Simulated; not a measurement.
# KNi2S2 (I4/mmm): phonons up a ladder of methods, part 2 of 2

Which level is worth its cost for the vibrations of KNi2S2 (I4/mmm)?

DFT PBEsol, scalar-relativistic, plane waves, PAW; PAW set soft_1 (the session's first sound run).

So far. Step 4 (Tight relaxation): The largest force component left is 0.12 meV/Å and the pressure is 0.002 GPa, within the tolerances set. The cell now holds 17.16 Å³/atom. Step 5 (Phonons at this level, level PBEsol, PAW; PAW set soft …): Acoustic zeros apart, the lowest mode solved is real, 86.2 cm⁻¹.

**6. Relaxation at the next level (continued)**

Level of this step: DFT LDA, scalar-relativistic, plane waves, PAW; PAW set soft_1.

The steps of the relaxation:

| step | energy less that of the first step (eV) | largest force component (eV/Å) | pressure (GPa) | volume (Å³) |
| --- | --- | --- | --- | --- |
| 1 | 0.0000 | 0.2553 | -3.40 | 85.82 |
| 2 | -0.0322 | 0.1916 | -1.57 | 83.09 |
| 3 | -0.0391 | 0.0222 | 0.17 | 81.70 |
| 4 | -0.0392 | 0.0007 | 0.00 | 81.83 |
| 5 | -0.0381 | 0.0004 | -0.01 | 81.83 |
| 6 | -0.0381 | 0.0004 | -0.01 | 81.83 |
| 7 | -0.0381 | 0.0001 | 0.00 | 81.81 |
| 8* | -0.0381 | 0.0001 | 0.00 | 81.81 |

Relaxation steps marked * repeat the geometry before them on a plane-wave basis chosen anew for their cell, so energy and pressure can jump there. The log counts 2 steps on a newly chosen plane-wave basis, not all of them marked here; energy and pressure can jump at such steps.

The run keeps the 16 symmetry operations that it works with, so distortions that break them were not tested.

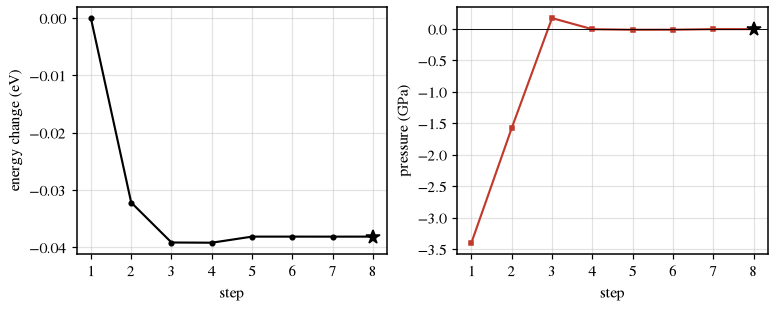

Energy and pressure along the relaxation. Stars mark steps on a basis chosen anew.

| conventional cell, symmetrised | before | after | change |
| --- | --- | --- | --- |
| a (Å) | 3.741 | 3.694 | -1.3 % |
| b (Å) | 3.741 | 3.694 | -1.3 % |
| c (Å) | 12.262 | 11.989 | -2.2 % |
| volume (Å³/atom) | 17.16 | 16.36 | -4.7 % |

The atoms that moved most (Å, as changes of fractional coordinates times the final cell):

| atom | dx | dy | dz | length |
| --- | --- | --- | --- | --- |
| S4 | 0.000 | 0.000 | 0.021 | 0.021 |
| S5 | 0.000 | 0.000 | -0.021 | 0.021 |

Final coordinates:

```xyz
5
Lattice="-1.8472 1.8472 5.9946 1.8472 -1.8472 5.9946 1.8472 1.8472 -5.9946" Properties=species:S:1:pos:R:3 pbc="T T T"
K     0.0000    0.0000    0.0000
Ni    0.0000    1.8472    2.9973
Ni    1.8472    0.0000    2.9973
S     0.0000    0.0000    4.1943
S     0.0000    0.0000    7.7948
```

This step gave:

| Item | Value |
| --- | --- |
| pressure | -0.002318 GPa |
| volume per atom | 16.36 Å³ |

The volume is 16.36 Å³/atom, -4.7 % against the base level.

The cell shrank by 4.7 % in volume. From the first step to the last the energy fell by 0.038 eV, across changes of basis, and the largest move was 0.021 Å (S4 and 1 other atom alike).

**7. Phonons at this level, level LDA, PAW; PAW set soft 1**

Phonons at this level's own cell.

input.yaml reads:

```yaml
crystal:
  lattice:
    - [-1.8471565579, 1.8471565579, 5.9945531537]
    - [1.8471565579, -1.8471565579, 5.9945531537]
    - [1.8471565579, 1.8471565579, -5.9945531537]
  atoms:
    - { symbol: K, position: [0.0, 0.0, 0.0] }
    - { symbol: Ni, position: [0.75, 0.25, 0.5] }
    - { symbol: Ni, position: [0.25, 0.75, 0.5] }
    - { symbol: S, position: [0.3498442858, 0.3498442858, 0.0] }
    - { symbol: S, position: [0.6501557142, 0.6501557142, 0.0] }
kpoints:
  mp_grid: { grid: [16, 16, 16] }
hamiltonian:
  xc: lda
  pseudopotentials: { kind: paw, paw: { folder: soft_1 }, xc_functional: pbe }
scf:
  occupations: { method: methfessel_paxton, width: 0.2 }
output:
  eigenvalues: true
phonons:
  method: dfpt
```

Launch:

```
dft run input.yaml --threads 16 --pin off --max-ram 61440MiB --backend cuda --events-out ev --progress --plain --runs-dir out --max-vram 78GiB
```

Numbers of over 12 decimals in the logs are rounded to 6 here.

What it wrote:

```text
[...]
GPU FFT provider: cuFFT
GPU libraries: cuBLAS 13.8.1, cuFFT 12.4.0, cuSOLVER 12.3.2
[...]
Crystal: 5 atoms, lattice volume = 81.813 Å³
Basis set: ecut = 420 eV, 1593 PW (Γ), exchange–correlation on 90×90×90 points (8 copies of the dense FFT grid, shifted against one another)
Bands: 35, of which v1, the nominal top of the filled ones, is band 29 counted from 1 (28 counted from 0)
[...]
k-point 2: bands = [... 25 lower, 8.9717, 9.9374, 10.8465, 10.9000, 11.2350, 13.7163, 14.3894, 15.1213, ... 2 higher]
  k-point 620: bands = [... 25 lower, 9.3117, 9.7695, 9.8125, 11.4224, 11.4224, 13.5226, 13.5492, 14.5342, ... 2 higher]
[...]
ASR residual: 6.206e-6 → 0.000e0 eV/Å²; symmetrization residual: 1.721e-10 eV/Å²
  ASR residual per site (eV/Å²): 5.64e-6 3.53e-6 3.53e-6 6.21e-6 6.21e-6
[...]
[key lines of the parts left out:]
SCF converged after 15 iterations
Free energy (F): -14785.629598 eV
Fermi energy:    10.450913 eV
```

The job ended after 20 s (1 × NVIDIA GB200 with 16 threads of Arm Neoverse V2, shared host; peak memory 6.4 GiB; 2 min of CPU time).

Numbers from this step:

* sum-rule residual before enforcement: 6.21e-6 eV/Å²
* highest optical mode at the zone centre (no LO-TO term): 332.5 cm⁻¹
* lowest optical zone-centre mode: 94.61 cm⁻¹

Patterns of degenerate modes are one choice out of their space. The modes at Γ (shares of kinetic energy by element, %):

| mode | frequency (cm⁻¹) | symmetry | K % | Ni % | S % |
| --- | --- | --- | --- | --- | --- |
| 1 | 0.0 | acoustic | 18 | 53 | 29 |
| 2 | 0.0 | acoustic | 18 | 53 | 29 |
| 3 | 0.0 | acoustic | 18 | 53 | 29 |
| 4 | 94.6 | Eg | 0 | 67 | 33 |
| 5 | 94.6 | Eg | 0 | 67 | 33 |
| 6 | 121.9 | Eu | 81 | 16 | 3 |
| 7 | 121.9 | Eu | 81 | 16 | 3 |
| 8 | 132.4 | B1g | 0 | 100 | 0 |
| 9 | 152.8 | A2u | 82 | 13 | 5 |
| 10 | 302.7 | Eg | 0 | 33 | 67 |
| 11 | 302.7 | Eg | 0 | 33 | 67 |
| 12 | 306.2 | A2u | 0 | 34 | 66 |
| 13 | 307.5 | Eu | 1 | 31 | 68 |
| 14 | 307.5 | Eu | 1 | 31 | 68 |
| 15 | 332.5 | A1g | 0 | 0 | 100 |

The highest optical mode at the zone centre (no LO-TO term) is 332.5 cm⁻¹, +16.5 cm⁻¹ against the base run, at a volume -4.7 % from the base. Acoustic zeros apart, the lowest mode solved is real, 94.6 cm⁻¹.

**8. What came out**

| Quantity | Value |
| --- | --- |
| highest optical mode at the zone centre (no LO-TO term), PBEsol, PAW; PAW set soft_1 | 316 cm⁻¹ |
| highest optical mode at the zone centre (no LO-TO term), LDA, PAW; PAW set soft_1 | 332 cm⁻¹ |

What this shows: Across the rungs the highest optical mode at the zone centre (no LO-TO term) spans 316 cm⁻¹ (PBEsol, PAW; PAW set soft_1) to 332 cm⁻¹ (LDA, PAW; PAW set soft_1), a spread of 5.2 % of the base value, while the cell spans 16.36 (LDA, PAW; PAW set soft_1) to 17.16 Å³/atom (PBEsol, PAW; PAW set soft_1). The lowest optical mode at Γ spans 86 cm⁻¹ (PBEsol, PAW; PAW set soft_1) to 95 cm⁻¹ (LDA, PAW; PAW set soft_1). Some magnetic starts kept moments in single points, but the one carried on lost them, and the others were not relaxed, so the runs shown are non-magnetic; if the real compound is magnetic, its cell and modes can differ much. With no gap, or one that is small against the smearing, the frequencies hang on the k mesh and the smearing, most of all near Kohn anomalies. The phonon runs are without spin polarisation, although the cell has an odd electron count. The PAW files were made for PBE and serve the other functionals too. A phonon run warned that its eigensolver left some bands unconverged in a pass. These are harmonic frequencies at zero temperature: anharmonic shifts, linewidths and thermal expansion are left out.

[Logs are printed without paths, hosts, clocks, repeated set-up lines and the standing remarks that a program may print on its own settings, such as how far it seeks lower states.]

[Hosts, paths, dates, database ids (printed as entryN), source tags and the programs' standing remarks are cut or masked in the printed files.]
